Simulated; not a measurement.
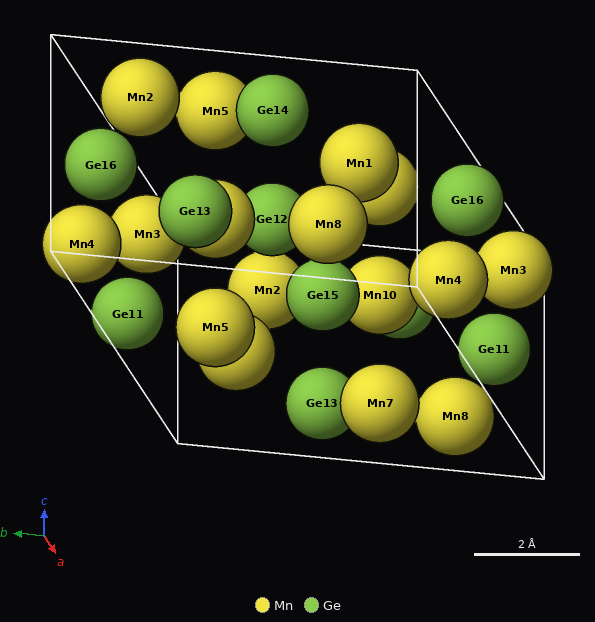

Fig. 1: The input geometry (spheres-only view of the cell of the calculation, seen at an oblique angle; atoms are numbered from 1 in the order of the input).

Mn$_{5}$Ge$_{3}$: single-point calculation (part 1 of 2)

System: Mn$_{5}$Ge$_{3}$ (16 atoms in the cell).
Method: DFT PBE, scalar-relativistic, plane waves, PAW, spin-polarised.

The structure derives from a Materials Project entry. Figures and captions count atoms from 1; the log counts them from 0 in places.

Output:
```
Warning: checkpoint.read: spin seed differs: saved eae5d30f6c60…, current 9bb1f8eaba6e…; the loaded state replaces the seed-built initial guess (but the starting_ns of a DFT+U solve that opens without the state's occupation matrices), so the run may converge into the producing seed's basin, or, where the symmetry group that follows from this deck's starting moments and starting_ns does not hold the saved magnetisation, lose that magnetisation at its first build. Where atoms have moved since the state was saved, this difference can also decide whether moments are moved with them. A self-consistent run of this deck without the state starts from its starting moments and, under a DFT+U term, its starting_ns
Engine: dft, x86_64-unknown-linux-gnu
Pseudopotentials: kind: paw
Pseudopotential: Mn, paw, valence charge 15, recommended cutoff 420 eV (normal), Mn.paw
Pseudopotential: Ge, paw, valence charge 14, recommended cutoff 420 eV (normal), Ge.paw
Functional definition: PBE
  parameter kappa = 0.804
  parameter beta = 0.06672455060314922
  exchange = pbe_x(kappa = kappa, mu = beta*pi^2/3)
  correlation = pbe_c(beta = beta)
Crystal: 16 atoms, lattice volume = 219.155 Å³
Basis set: ecut = 420 eV, 4307 PW (Γ), exchange–correlation on 96×96×72 points (8 copies of the dense FFT grid, shifted against one another)
Bands: 159, of which v1, the nominal top of the filled ones, is band 117 counted from 1 (116 counted from 0)
Symmetry: 24 space group operations
Space group: P63/mcm (ITA 193), of the structure as read, at distance tolerance 6.0e-5 Å
Magnetic group: BNS 193.253 (UNI 1483), of the structure as read, at distance tolerance 6.0e-5 Å
k-points: 35 of 288
Non-local potential: Mn, projectors of the file, l = 0: 3, l = 1: 2, l = 2: 3, l = 3: 1
Non-local potential: Ge, projectors of the file, l = 0: 2, l = 1: 2, l = 2: 3, l = 3: 1
PAW form: soft (Blöchl's): semilocal exchange-correlation on the pseudo side does not see the compensation charge
PAW one-centre angular grid: Mn, 590 points (default); XC on 64 Gauss nodes
PAW one-centre angular grid: Ge, 590 points (default); XC on 64 Gauss nodes
Initial density: read from a saved state, or passed on in memory by an earlier SCF of this step, an earlier step, the calling program or the single point that the run made first
Stability of the state it starts from, as read at its close in the collinear treatment: not read negative (Ritz values of 1 − χ₀K, real part plus size of imaginary part, from 0.55 to 0.92, by its mixing steps under the symmetry group of the SCF that read it); its run was given moments
Starting moments: Σ|m| = 29.54 μB on 10 of 16 sites; this step starts from the density that it was given
Initial wavefunctions: pseudopotential atomic-orbital guess
Functional: x = pbe(κ = 0.804, μ = 0.2195149727645171), c = pbe(β = 0.06672455060314922)
iter 1 solved again at ethr=2.68e-7 eV; its pass at ethr=3.10e-3 eV (dr2=6.27e-4 eV) is discarded
SCF iter   1: F=—  HF=-64759.693508 eV  |F-HF|=—  |Δ(HF+E_count)|=         —  Δρ=6.27e-4 (↑6.27e-4 ↓5.50e-4)  dr2=4.41e-4  dr2_m=6.17e-4  M=26.688 μB ∫|m|=29.258 μB  β_m=0.30  ethr=2.68e-7  ⟨swp⟩=3.0  Hψ=64132  notcnv=0
preconditioner: auto → Kerker (q_TF=auto, 2.758 Å⁻¹)  [metal: Δε(μ)=0.003 eV  Ē_g=15.548 eV  σ=0.050 eV  W_gap=0.01  n_scr=82 (ndim 8)  ℏωp=31.1 eV  f_vac=0.000  D(μ)=10.64/eV (n_scr^D=82)]
spin=Collinear: Kerker preconditioning applied to the charge; magnetization (m = ρ↑ − ρ↓) channel mixes plain (no charge-response kernel on spin).
SCF iter   2: F=—  HF=-64759.693559 eV  |F-HF|=—  |Δ(HF+E_count)|=   5.05e-5  Δρ=4.86e-4 (↑4.49e-4 ↓4.86e-4)  dr2=1.87e-4  dr2_m=3.81e-4  M=26.684 μB ∫|m|=29.253 μB  β_m=0.53  ethr=1.89e-7  ⟨swp⟩=1.4  Hψ=11177  notcnv=0
SCF iter   3: F=—  HF=-64759.693684 eV  |F-HF|=—  |Δ(HF+E_count)|=   1.25e-4  Δρ=5.31e-4 (↑5.31e-4 ↓4.08e-4)  dr2=1.42e-3  dr2_m=2.35e-4  M=26.667 μB ∫|m|=29.235 μB  β_m=0.24  ethr=7.98e-8  ⟨swp⟩=2.0  Hψ=17156  notcnv=0  recentre
SCF iter   4: F=—  HF=-64759.693639 eV  |F-HF|=—  |Δ(HF+E_count)|=   4.57e-5  Δρ=3.26e-4 (↑3.26e-4 ↓3.04e-4)  dr2=2.62e-5  dr2_m=1.89e-4  M=26.669 μB ∫|m|=29.236 μB  β_m=0.47  ethr=7.98e-8  ⟨swp⟩=2.0  Hψ=12981  notcnv=0
SCF iter   5: F=—  HF=-64759.693895 eV  |F-HF|=—  |Δ(HF+E_count)|=   2.57e-4  Δρ=7.45e-5 (↑5.27e-5 ↓7.45e-5)  dr2=6.16e-6  dr2_m=7.01e-6  M=26.643 μB ∫|m|=29.206 μB  β_m=0.55  ethr=1.12e-8  ⟨swp⟩=2.0  Hψ=19258  notcnv=0
SCF iter   6: F=—  HF=-64759.693897 eV  |F-HF|=—  |Δ(HF+E_count)|=   1.83e-6  Δρ=3.15e-5 (↑3.10e-5 ↓3.15e-5)  dr2=7.50e-7  dr2_m=1.68e-6  M=26.640 μB ∫|m|=29.202 μB  β_m=0.77  ethr=2.63e-9  ⟨swp⟩=2.1  Hψ=14200  notcnv=0
SCF iter   7: F=—  HF=-64759.693898 eV  |F-HF|=—  |Δ(HF+E_count)|=   4.91e-7  Δρ=1.05e-5 (↑7.08e-6 ↓1.05e-5)  dr2=7.45e-7  dr2_m=7.49e-8  M=26.639 μB ∫|m|=29.201 μB  β_m=0.86  ethr=3.20e-10  ⟨swp⟩=2.0  Hψ=18837  notcnv=0
SCF iter   8: F=—  HF=-64759.693898 eV  |F-HF|=—  |Δ(HF+E_count)|=   2.32e-8  Δρ=4.26e-6 (↑2.86e-6 ↓4.26e-6)  dr2=2.31e-7  dr2_m=2.47e-9  M=26.639 μB ∫|m|=29.201 μB  β_m=0.82  ethr=3.19e-10  ⟨swp⟩=1.1  Hψ=11137  notcnv=0
SCF iter   9: F=—  HF=-64759.693898 eV  |F-HF|=—  |Δ(HF+E_count)|=   6.48e-9  Δρ=3.03e-6 (↑3.03e-6 ↓2.95e-6)  dr2=1.35e-7  dr2_m=2.53e-10  M=26.639 μB ∫|m|=29.201 μB  β_m=0.65  ethr=4.27e-11  ⟨swp⟩=3.0  Hψ=27727  notcnv=0
SCF iter  10: F=-64759.693898 eV  HF=-64759.693898 eV  |F-HF|=2.05e-8  |Δ(HF+E_count)|=   8.11e-9  Δρ=1.30e-6 (↑1.30e-6 ↓1.04e-6)  dr2=2.15e-8  dr2_m=1.08e-10  M=26.639 μB ∫|m|=29.201 μB  ethr=4.27e-11  ⟨swp⟩=3.0  Hψ=23608  notcnv=0
SCF 1 converged in 10 iterations: F = -64759.693898 eV  dr2 = 2.15e-8
  greatest PAW one-centre occupation: 1.002 electrons in one spin orbital (limit 2), on the Mn atom at site 5 (counted from 0), in its partial waves of l = 1
```

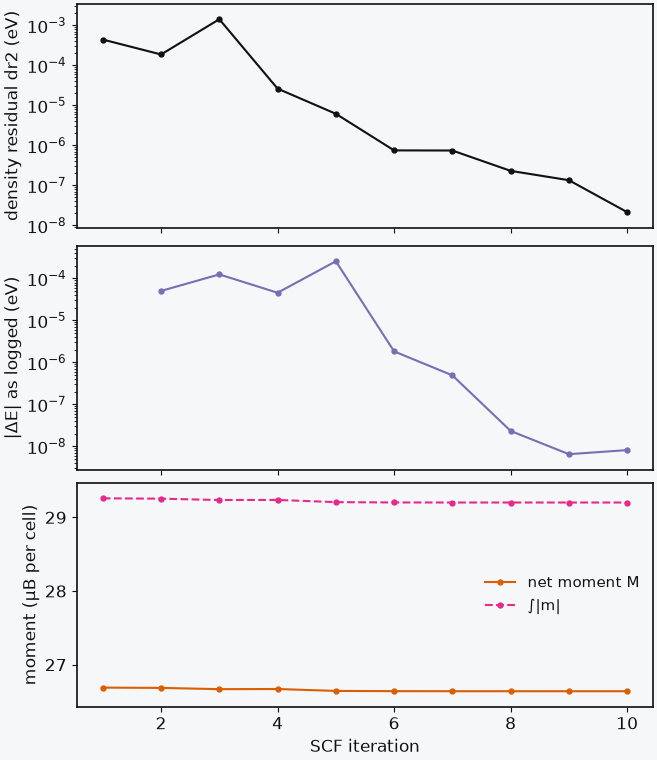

Fig. 2: Convergence of the self-consistent field: density residual dr2, size of the energy change and magnetic moment against the SCF iteration. The residual comes down, with one marked jump up, by a factor of about 8, at step 3. The net moment stays at 26.6 μB per cell.

```
NSCF: frozen V_eff on 35 k-points
Exchange couplings: 0 of 7 parts done
Exchange couplings: 1 of 7 parts done
Exchange couplings: 2 of 7 parts done
Exchange couplings: 3 of 7 parts done
Exchange couplings: 4 of 7 parts done
Exchange couplings: 5 of 7 parts done
Exchange couplings: 6 of 7 parts done
Exchange couplings: 0 of 12 parts done
Exchange couplings: 1 of 12 parts done
Exchange couplings: 2 of 12 parts done
Exchange couplings: 3 of 12 parts done
Exchange couplings: 4 of 12 parts done
Exchange couplings: 5 of 12 parts done
Exchange couplings: 6 of 12 parts done
Exchange couplings: 7 of 12 parts done
Exchange couplings: 8 of 12 parts done
Exchange couplings: 9 of 12 parts done
Exchange couplings: 10 of 12 parts done
Exchange couplings: 11 of 12 parts done
SCF converged after 10 iterations
Magnetization: 26.6391 μB (130.3195 up, 103.6805 down)
Absolute magnetization: 29.1947 μB (∫|ρ↑−ρ↓|, with the PAW one-centre terms)
Spin contamination: 0.6675 ħ² per cell (⟨S²⟩ above its minimum at these occupations)
Per-site moments (μB) at R_I (Å): [(3.0189667807034453, 1.0146147534574144), (3.018966780703443, 1.0146147534574141), (3.0189667807034457, 1.014614753457414), (3.0189667807034466, 1.014614753457414), (2.154834764184121, 1.025098951366875), (3.018966780703446, 1.0146147534574141), (2.154834764184119, 1.025098951366875), (3.018966780703443, 1.0146147534574144), (2.1548347641841166, 1.025098951366875), (2.1548347641841157, 1.025098951366875), (-0.1172109259649247, 1.0146147534574141), (-0.11721092596492745, 1.014614753457414), (-0.11721092596492755, 1.014614753457414), (-0.1172109259649265, 1.0146147534574144), (-0.11721092596492702, 1.0146147534574144), (-0.11721092596492547, 1.0146147534574144)]
Free energy (F): -64759.693898 eV
Harris-Foulkes:  -64759.693898 eV  (|F-HF|=2.05e-8)
Internal energy: -64759.607083 eV  (E = F + TS)
E sigma→0 (E₀):  -64759.650490 eV
Entropy (-TS):   -0.086815 eV (-5.426 meV/atom)
Fermi energy:    15.929302 eV
--- Per-component energies (eV) ---
  E_band       = -2501.247382
  E_kinetic    = 3739.804372
  E_local      = -30315.752398  (includes V_loc(G=0)·N_el)
  E_nonlocal   = 4967.632078
  E_hartree    = 12939.850729
  E_xc         = -1595.496013
  E_vxc        = -1850.547515  (∫ρ·V_xc dr)
  E_paw        = -25154.618583  (= ΣΔE_a)
  E_vpaw       = -4922.081283  (= ΣTr[D̂ρ^β])
  E_aug_tail   = 0.001553  (compensation charges beyond the density's cutoff)
  E_ewald      = -29341.028822
  E_smearing   = -0.086815  (= −TS)
  E_closure    = 0.000000  (closes the sum)
  Σ components = -64759.693898   (vs F -64759.693898, Δ=0.00e0)
--- Forces (eV/Å), atoms counted from 1 ---
  atom   1  Mn     0.00185067     0.00320546     0.00000000
  atom   2  Mn     0.00185067    -0.00320546     0.00000000
  atom   3  Mn    -0.00370134     0.00000000     0.00000000
  atom   4  Mn     0.00370134    -0.00000000     0.00000000
  atom   5  Mn     0.00000000     0.00000000    -0.00000000
  atom   6  Mn    -0.00185067    -0.00320546     0.00000000
  atom   7  Mn     0.00000000     0.00000000     0.00000000
  atom   8  Mn    -0.00185067     0.00320546     0.00000000
  atom   9  Mn    -0.00000000     0.00000000     0.00000000
  atom  10  Mn     0.00000000     0.00000000    -0.00000000
  atom  11  Ge     0.00542673    -0.00000000     0.00000000
  atom  12  Ge     0.00271336     0.00469968     0.00000000
  atom  13  Ge    -0.00271336     0.00469968     0.00000000
  atom  14  Ge     0.00271336    -0.00469968     0.00000000
  atom  15  Ge    -0.00271336    -0.00469968     0.00000000
  atom  16  Ge    -0.00542673    -0.00000000     0.00000000
  max |Σ_I F_I| component: 4.05e-18 eV/Å
--- Stress (GPa, compression-positive) ---
       -0.127967      -0.000000       0.000000
        0.000000      -0.127967       0.000000
        0.000000       0.000000      -0.121511
  P = ⅓ Tr σ = -0.1258 GPa (-1.258 kbar)
--- Band table (eV; the first three rows and the last of 70) ---
  k-point 0 ↑: bands = ["-64.7240", "-64.7192", "-64.7192", "-64.7168", "-64.7157", "-64.7157", "-64.1132", "-64.1131", "-64.0639", "-64.0639", "-33.5321", "-33.5294", "-33.5202", "-33.5109", "-33.5109", "-33.5023", "-33.5023", "-33.4963", "-33.4963", "-33.4809", "-33.4809", "-33.4685", "-33.4448", "-33.4448", "-33.4371", "-33.4327", "-33.4327", "-33.4160", "-32.9802", "-32.9793", "-32.9286", "-32.9286", "-32.9279", "-32.9279", "-32.8858", "-32.8858", "-32.8853", "-32.8853", "-32.5936", "-32.5935",
      "-8.5801", "-8.5766", "-8.5766", "-8.5697", "-8.5695", "-8.5667", "-8.5667", "-8.5656", "-8.5656", "-8.5634", "-8.5448", "-8.5448", "-8.5222", "-8.5222", "-8.5168", "-8.5168", "-8.5145", "-8.5145", "-8.5133", "-8.5133", "-8.5128", "-8.5105", "-8.5090", "-8.5045", "-8.4994", "-8.4994", "-8.4979", "-8.4849", "-8.4849", "-8.4832", "3.5860", "5.7223", "5.7223", "7.2648", "7.2648", "7.8074", "9.0718", "10.0781", "10.8230", "10.8230",
      "10.8693", "11.2909", "11.2909", "11.4811", "11.4811", "12.1595", "12.1595", "12.6174", "12.7155", "12.7241", "12.7241", "12.7643", "12.7643", "12.7658", "12.7658", "12.7796", "12.9655", "13.0129", "13.1387", "13.1387", "13.2363", "13.2783", "13.6238", "13.6238", "13.7612", "13.7612", "13.9399", "14.0166", "14.0650", "14.1317", "14.1317", "14.3459", "14.3459", "14.5499", "14.5499", "14.6978", "14.6978", "14.7725", "14.7725", "14.8289",
      "14.9645", "14.9645", "15.0582", "15.3309", "15.3309", "15.3888", "15.3888", "15.5717", "15.6545", "16.6903", "16.6903", "16.7387", "16.7387", "17.0240", "17.5286", "17.5286", "17.5667", "17.6501", "17.6501", "18.0637", "18.0637", "19.2630", "19.2695", "19.2695", "20.5937", "20.6047", "20.8157", "21.1027", "22.3211", "22.4545", "22.4545", "23.1910", "23.1910", "23.6103", "23.7752", "23.7752", "24.4353", "24.7690", "24.7690"]
```

The PBE single point behind this (16 atoms in its input) needed 30 min of wall time on 8 threads of Intel Xeon 6975P-C (Granite Rapids), with a peak memory of 5.4 GiB. Launch command: `dft run input.yaml --threads 8 --pin off --max-ram 22528MiB --backend cpu --events-out ev --progress --plain --runs-dir out`. The host was shared, so the time is rough. The program was a development build.
